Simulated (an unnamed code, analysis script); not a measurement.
# Energy of SrMn₂As₂ against its magnetic moment

SrMn₂As₂, trigonal, space group P3̄m1 (No. 164); a = 4.076 Å and c = 7.351 Å. The total spin moment was held at a series of values (the cell holds 5 atoms), computed with PBEsol in the unnamed code (a plane-wave cutoff of 420 eV and 11 × 11 × 6 k-points). The second plot shows the slope dE/dM, which is the magnetic field needed to hold each moment. Energies count from the state without a moment.

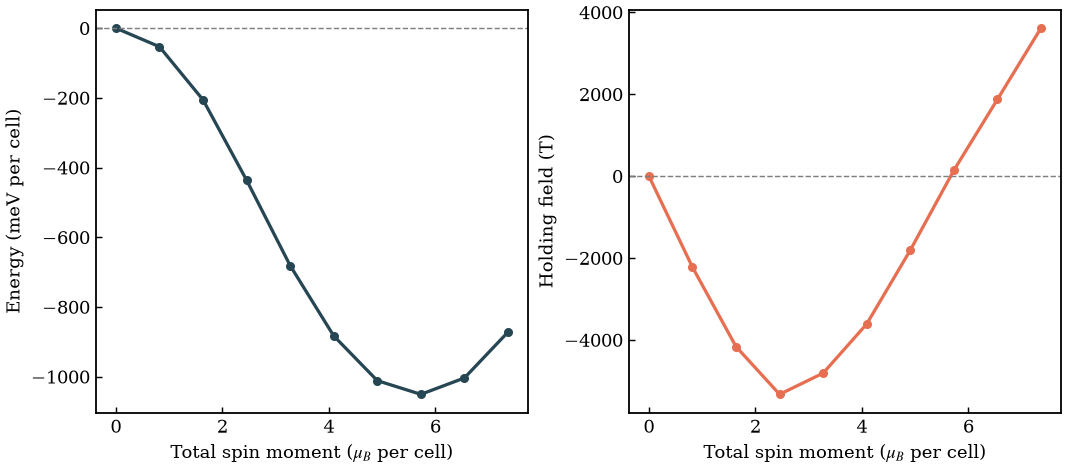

The energy falls as soon as a moment forms, so the state without spin is unstable, as by Stoner's criterion. A run with a free moment settles at 5.66 μB per cell, where the slope vanishes. The lowest point of the curve is 1050 meV below the state without spin. Holding 7.36 μB would take about 3600 T. Only uniform moments are compared here, while the real crystal is an antiferromagnet below about 120 K (arXiv:1605.02052). The cell is a computed one from the Materials Project, not a measured one.

Wall times in the study that this comes from, which may hold more runs than are used here (unnamed code, SrMn2As2, 5 atoms, k-mesh 11×11×6, cutoff 420 eV), on shared hosts:

| run | level | hardware | runs | wall time |
| --- | --- | --- | --- | --- |
| SCF, from a saved state | PBEsol, spin-polarised | 2 threads of Arm Neoverse V2 | 1 | 17 s |
| SCF | PBEsol | 1 thread of Arm Neoverse V2 | 2 | 18 to 19 s each |
| SCF | PBEsol, spin-polarised | 1 thread of Arm Neoverse V2 | 13 | 40 to 56 s each |

Each time is that of one step. Some steps read the files of earlier runs, which need not all be listed here.
